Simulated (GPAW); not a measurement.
# Magnetic state of SrCo2As2 from several starts

Does SrCo2As2 prefer parallel or opposed moments, or none?

Method: PBE; plane waves with GPAW's PAW setups, scalar-relativistic, in GPAW 26.7.0.

### 1. The starting structure

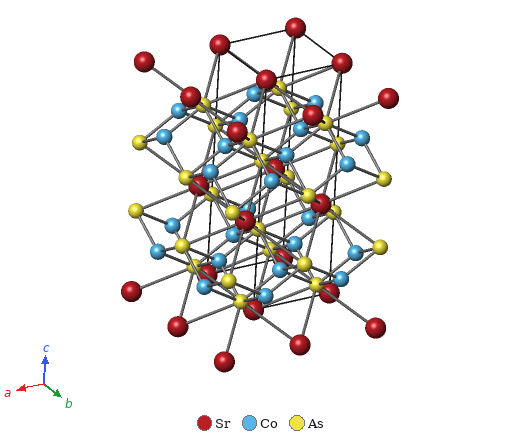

The cell as given, from a free direction (strontium red, cobalt blue, arsenic yellow). 2×2×1 cells are drawn. This picture shows the conventional cell, with its axes. Some periodic images of atoms are drawn too.

The cell comes from a database of computed structures and need not be the stable phase.

### 2. Start 1: ferro ++

Parallel moments need no larger cell; this start tests for a ferromagnetic state only.

order1.py

```python
import json
import numpy as np
from ase import Atoms
from ase.parallel import paropen, parprint
from gpaw import GPAW

atoms = Atoms(['Sr', 'Co', 'Co', 'As', 'As'],
    cell=[[-1.9907573, 1.9907573, 5.72436318],
         [1.9907573, -1.9907573, 5.72436318],
         [1.9907573, 1.9907573, -5.72436318]],
    scaled_positions=[[0.0, 0.0, 0.0],
         [0.75, 0.25, 0.5],
         [0.25, 0.75, 0.5],
         [0.35135471, 0.35135471, 0.0],
         [0.64864529, 0.64864529, 0.0]],
    pbc=True,
    magmoms=[0.0, 2.0, 2.0, 0.0, 0.0])
atoms.calc = GPAW(mode={'name': 'pw', 'ecut': 550},
    xc='PBE',
    kpts={'size': (12, 12, 12), 'gamma': True},
    occupations={'name': 'fermi-dirac', 'width': 0.05},
    convergence={'density': 1e-05, 'energy': 1e-05},
    maxiter=200,
    symmetry={'tolerance': 1e-4},
    txt='order1.txt')
e = atoms.get_potential_energy(force_consistent=True)
res = {'free_energy': e, 'energy_sigma0': atoms.get_potential_energy(), 'fermi_energy': atoms.calc.get_fermi_level()}
res['moments'] = atoms.get_magnetic_moments().tolist()
res['total'] = atoms.get_magnetic_moment()
parprint('site moments (muB):', np.round(res['moments'], 3))
parprint(f"total moment: {res['total']:.3f} muB")
parprint(f'free energy: {e:.6f} eV')
atoms.calc.write('order1.gpw')
with paropen('results.json', 'w') as f:
    json.dump(res, f)
```

Launch:

```bash
> OMP_NUM_THREADS=1 mpirun -n 8 gpaw python order1.py > order1.log
```

Numbers of over 12 decimals in the logs are rounded to 6 here.

The log of the run:

```text
UserWarning: The angles between your unit-cell vectors are 143.6, 143.6 and 52.4 degrees.  Results may be wrong!  Please Niggli-reduce your unit-cell so that the angles are closer to 90 degrees:

  from ase.build import niggli_reduce
  niggli_reduce(atoms)

UserWarning: The angles between your unit-cell vectors are 143.6, 143.6 and 52.4 degrees.  Results may be wrong!  Please Niggli-reduce your unit-cell so that the angles are closer to 90 degrees:

  from ase.build import niggli_reduce
  niggli_reduce(atoms)

UserWarning: The angles between your unit-cell vectors are 143.6, 143.6 and 52.4 degrees.  Results may be wrong!  Please Niggli-reduce your unit-cell so that the angles are closer to 90 degrees:

  from ase.build import niggli_reduce
  niggli_reduce(atoms)

UserWarning: The angles between your unit-cell vectors are 143.6, 143.6 and 52.4 degrees.  Results may be wrong!  Please Niggli-reduce your unit-cell so that the angles are closer to 90 degrees:

  from ase.build import niggli_reduce
  niggli_reduce(atoms)

UserWarning: The angles between your unit-cell vectors are 143.6, 143.6 and 52.4 degrees.  Results may be wrong!  Please Niggli-reduce your unit-cell so that the angles are closer to 90 degrees:

  from ase.build import niggli_reduce
  niggli_reduce(atoms)

UserWarning: The angles between your unit-cell vectors are 143.6, 143.6 and 52.4 degrees.  Results may be wrong!  Please Niggli-reduce your unit-cell so that the angles are closer to 90 degrees:

  from ase.build import niggli_reduce
  niggli_reduce(atoms)

UserWarning: The angles between your unit-cell vectors are 143.6, 143.6 and 52.4 degrees.  Results may be wrong!  Please Niggli-reduce your unit-cell so that the angles are closer to 90 degrees:

  from ase.build import niggli_reduce
  niggli_reduce(atoms)

UserWarning: The angles between your unit-cell vectors are 143.6, 143.6 and 52.4 degrees.  Results may be wrong!  Please Niggli-reduce your unit-cell so that the angles are closer to 90 degrees:

  from ase.build import niggli_reduce
  niggli_reduce(atoms)

site moments (muB): [0.007 0.549 0.549 0.001 0.001]
total moment: 1.128 muB
free energy: -30.455777 eV

--- order1.txt ---
Input parameters:
  mode=PW(ecut=550),
  convergence={'density': 1e-05, 'energy': 1e-05},
  kpts=MonkhorstPack(size=(12, 12, 12), gamma=True),
  maxiter=200,
  occupations=Occupations(name='fermi-dirac', width=0.05),
  symmetry=Symmetry(tolerance=0.0001),
  xc=XC(name='PBE')

Diagonalizing LCAO Hamiltonian
Converting LCAO to pw mode

       As

       AsCo

            Co

       Sr

Atoms  # Å, Bohr magnetons
|   | symbol |         x |         y |        z |    initial magnetic moments |
|---|--------|-----------|-----------|----------|-----------------------------|
| 0 |     Sr |  0.000000 |  0.000000 | 0.000000 | ( 0.0000,  0.0000,  0.0000) |
| 1 |     Co |  0.000000 |  1.990757 | 2.862182 | ( 0.0000,  0.0000,  2.0000) |
| 2 |     Co |  1.990757 |  0.000000 | 2.862182 | ( 0.0000,  0.0000,  2.0000) |
| 3 |     As |  0.000000 | -0.000000 | 4.022564 | ( 0.0000,  0.0000,  0.0000) |
| 4 |     As | -0.000000 |  0.000000 | 7.426162 | ( 0.0000,  0.0000,  0.0000) |

Unit cell  # Å
| periodic |         x |         y |         z |  lengths |     angles |
|----------|-----------|-----------|-----------|----------|------------|
|      yes | -1.990757 |  1.990757 |  5.724363 | 6.379229 | 143.632119 |
|      yes |  1.990757 | -1.990757 |  5.724363 | 6.379229 | 143.632119 |
|      yes |  1.990757 |  1.990757 | -5.724363 | 6.379229 |  52.377759 |

Number of symmetries: 16

BZ-sampling:
  Number of BZ points: 1728
  Number of IBZ points: 163

  Monkhorst-Pack size: [12, 12, 12]
  Monkhorst-Pack shift: [0.041667, 0.041667, 0.041667]

K-points  # in reciprocal-cell coordinates
|     |                                coordinates |     weight |
|-----|--------------------------------------------|------------|
|   0 | ( -0.00000000,  -0.00000000,  -0.00000000) | 0.00057870 |
|   1 | (  0.08333333,  -0.08333333,  -0.00000000) | 0.00231481 |
|   2 | (  0.08333333,  -0.08333333,   0.08333333) | 0.00231481 |
|   3 | (  0.08333333,  -0.00000000,  -0.00000000) | 0.00462963 |
|   4 | (  0.08333333,   0.08333333,  -0.08333333) | 0.00115741 |
|   5 | (  0.16666667,  -0.16666667,  -0.00000000) | 0.00231481 |
|   6 | (  0.16666667,  -0.16666667,   0.08333333) | 0.00462963 |
|   7 | (  0.16666667,  -0.16666667,   0.16666667) | 0.00231481 |
|   8 | (  0.16666667,  -0.08333333,  -0.00000000) | 0.00925926 |
|   9 | (  0.16666667,  -0.08333333,   0.08333333) | 0.00462963 |
| ... |                                            |            |
| 162 | (  0.50000000,   0.50000000,   0.50000000) | 0.00057870 |

Plane wave coefficients: 2676
Cutoff: 550.0 eV

Spin-components: 2 (collinear spins)
Bands:           30
Projectors:      27
Spin-degeneracy: 1
Datatype:        complex128

Parallelization:
  kpt:    8
  domain: 1
  band:   1

Density:
  Valence electrons: 38.0
  Components: 2
  Grid points: [35 35 35]
  Charge: 0.0  # |e|

Potential:
  Grid points: [35 35 35]

species:
  Sr:
    name:    Strontium
    Z:       38.0
    valence: 10
    core:    28
    charge:  0.0  # [|e|]
    compensation charges:
      type: gauss
      rc: 0.40  # [Å]
      lmax: 2
    cutoffs:
      filter: 2.39  # [Å]
      core: 1.85  # [Å]
    projectors
    | kind |    occ | energy [eV] | rcut [Å] |
    |------|--------|-------------|----------|
    |   4s |  2.000 |     -40.883 |    1.291 |
    |   5s |  2.000 |      -3.525 |    1.291 |
    |   4p |  6.000 |     -22.826 |    1.291 |
    |    p |        |       4.386 |    1.291 |
    |    d |        |       0.000 |    1.254 |

    Using partial waves for Sr as LCAO basis

  Co:
    name:    Cobalt
    Z:       27.0
    valence: 9
    core:    18
    charge:  0.0  # [|e|]
    compensation charges:
      type: gauss
      rc: 0.32  # [Å]
      lmax: 2
    cutoffs:
      filter: 1.87  # [Å]
      core: 2.55  # [Å]
    projectors
    | kind |    occ | energy [eV] | rcut [Å] |
    |------|--------|-------------|----------|
    |   4s |  2.000 |      -5.469 |    1.005 |
    |   4p |  0.000 |      -1.277 |    1.058 |
    |   3d |  7.000 |      -8.205 |    1.005 |
    |    s |        |      21.742 |    1.005 |
    |    p |        |      25.934 |    1.058 |
    |    d |        |      19.007 |    1.005 |

    Using partial waves for Co as LCAO basis

  As:
    name:    Arsenic
    Z:       33.0
    valence: 5
    core:    28
    charge:  0.0  # [|e|]
    compensation charges:
      type: gauss
      rc: 0.33  # [Å]
      lmax: 2
    cutoffs:
      filter: 1.87  # [Å]
      core: 2.96  # [Å]
    projectors
    | kind |    occ | energy [eV] | rcut [Å] |
    |------|--------|-------------|----------|
    |   4s |  2.000 |     -14.487 |    1.058 |
    |   4p |  3.000 |      -5.196 |    1.058 |
    |    s |        |      12.725 |    1.058 |
    |    p |        |      22.016 |    1.058 |
    |    d |        |       0.000 |    1.058 |

    Using partial waves for As as LCAO basis

Reference energy: -285308.137020  # eV

eigensolver:
  PPCG
  Converge bands: occupied
  niter=2

density mixing:
  MSR1-Mixer
  Pratt-step length: 0.05
  Maximum mixing coefficient: 0.75
  Old densities: 10
  SVD Regularization: 0.005
  Good broyden scale: 1.0
  Trust region scale: 1.0
  Backstep threshold: 4.0
  History deletion threshold: 6.0
  Fourier metric: weight=20.0, sigma=0.015

occupation numbers:
  Fermi-Dirac:
    width: 0.0500  # eV

poisson solver:
  ecut: 4400.0  # eV

xc functional:
  name: PBE with 2 nearest neighbor stencil

convergence criteria:
- Maximum integral of absolute [dens]ity change: 1e-05 electrons / valence electron
- Maximum [total energy] change in last 3 cyles: 1e-05 eV / valence electron
- Maximum integral of absolute [eigenst]ate change: 4e-08 eV^2 / valence electron
maximum number of iterations: 200

SCF iterations
|iter     |      energy | eigst |  dens |  magmom |
|---------|-------------|-------|-------|---------|
|iter:   1|       0s |  -31.568219 | +0.39 |       |  +4.0112|
|iter:   2|      10s |  -30.549147 | -1.33 | -0.80 |  +3.8942|
|iter:   3|      20s |  -30.106141 | -1.60 | -0.93 |  +3.4909|
|iter:   4|      29s |  -30.270802 | -2.29 | -1.15 |  +2.7100|
|iter:   5|      38s |  -30.395905 | -2.38 | -1.36 |  +1.8802|
|iter:   6|      48s |  -30.438615 | -2.64 | -1.79 |  +1.1898|
|iter:   7|      57s |  -30.442905 | -3.49 | -1.98 |  +1.1385|
|iter:   8|      67s |  -30.443480 | -3.88 | -2.33 |  +1.0987|
|iter:   9|      77s |  -30.443577 | -5.21 | -2.84 |  +1.1191|
|iter:  10|      87s |  -30.443597c| -6.04 | -3.28 |  +1.1291|
|iter:  11|      97s |  -30.443596c| -6.54 | -3.83 |  +1.1278|
|iter:  12|     106s |  -30.443594c| -7.40c| -4.29 |  +1.1281|
|iter:  13|     111s |  -30.443594c| -8.15c| -4.99 |  +1.1280|
|iter:  14|     116s |  -30.443594c| -8.53c| -5.46c|  +1.1279|

Converged in 14 steps
Energy contributions relative to reference atoms: (reference = -285308.137020)

Energy contributions:
  Kinetic:          58.358237
  Coulomb:         -47.964749
  Zero:             -0.276055
  External:          0.000000
  Xc:              -40.548842
  Entropy:          -0.024367
  Spinorbit:         0.000000
  ----------------------------
  Free energy:     -30.455777
  Extrapolated:    -30.443594

dipole moment: (-20.966829, -20.966829, 15.350760)  # |e|*Ang

Total magnetic moment: (0.000000, 0.000000, 1.127920)

Local magnetic moments
|        x |        y |        z |
|----------|----------|----------|
| 0.000000 | 0.000000 | 0.006761 |  # Sr   0
| 0.000000 | 0.000000 | 0.549027 |  # Co   1
| 0.000000 | 0.000000 | 0.549027 |  # Co   2
| 0.000000 | 0.000000 | 0.000570 |  # As   3
| 0.000000 | 0.000000 | 0.000570 |  # As   4

Fermi level: 8.421
Eigenvalues  # (at kpt = [-0.000, -0.000, -0.000])
| band index |      eig [eV] | occ [0-1] |      eig [eV] | occ [0-1] |
|------------|---------------|-----------|---------------|-----------|
|          0 |       -27.077 |     1.000 |       -27.071 |     1.000 |
|        ... |               |           |               |           |
|         11 |         5.152 |     1.000 |         5.221 |     1.000 |
|         12 |         5.187 |     1.000 |         6.018 |     1.000 |
|         13 |         6.896 |     1.000 |         7.409 |     1.000 |
|         14 |         7.103 |     1.000 |         7.550 |     1.000 |
|         15 |         7.290 |     1.000 |         7.617 |     1.000 |
|         16 |         7.537 |     1.000 |         7.877 |     1.000 |
|         17 |         7.537 |     1.000 |         7.877 |     1.000 |
|         18 |         7.557 |     1.000 |         8.646 |     0.011 |
|         19 |         9.178 |     0.000 |         9.236 |     0.000 |
|         20 |        10.381 |     0.000 |        10.602 |     0.000 |
|         21 |        10.381 |     0.000 |        10.602 |     0.000 |
|         22 |        11.033 |     0.000 |        11.075 |     0.000 |
|         23 |        11.760 |     0.000 |        11.926 |     0.000 |
|         24 |        12.294 |     0.000 |        12.496 |     0.000 |
|         25 |        12.758 |     0.000 |        12.776 |     0.000 |
|        ... |               |           |               |           |
|         29 |        14.022 |     0.000 |        14.046 |     0.000 |

No gap
No difference between direct/indirect transitions
```

It took 2.2 min on 8 MPI ranks of Arm Neoverse V2, shared host; peak memory 2.5 GiB.

The program warns that the cell vectors are strongly skewed. A reduced cell would be the safer input.

Spin moment in the augmentation sphere by atom:

| atom | spin moment in the augmentation sphere (μB) |
| --- | --- |
| Sr1 | 0.007 |
| Co2 | 0.549 |
| Co3 | 0.549 |
| As4 | 0.001 |
| As5 | 0.001 |

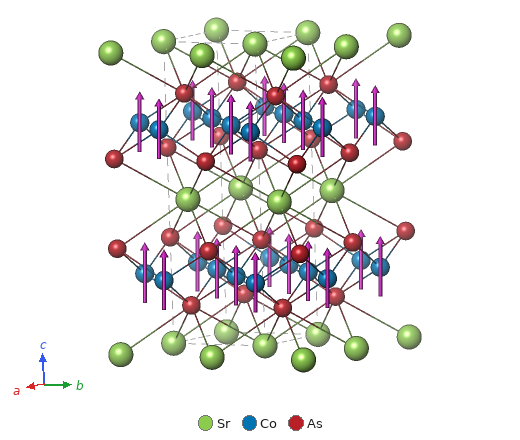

Spin moment in the augmentation sphere as arrows, the longest 0.549 μB. Up and down stand for the sign. Arrows give size and sign along the axis of quantisation, drawn up and down the page. 2×2×1 conventional cells are drawn. Some periodic images of atoms are drawn too.

Numbers from this step:

| Quantity | Value |
| --- | --- |
| magnetization | 1.128 μB |
| final state | ferromagnetic |

After 14 cycles the largest moment stands at 0.549 μB.

(Part 1 of 2 ends here.)

[Logs and program files are shortened in this print: banners, set-up blocks, solver, clock and traceback lines can be left out without a mark of their own.]

[Logs are printed without paths, hosts, clocks, repeated set-up lines and the standing remarks that a program may print on its own settings, such as how far it seeks lower states.]

[Hosts, paths, dates, database ids (printed as entryN), source tags and the programs' standing remarks are cut or masked in the printed files.]

[Where a cell is said to come from a database of computed structures, the database is the Materials Project.]
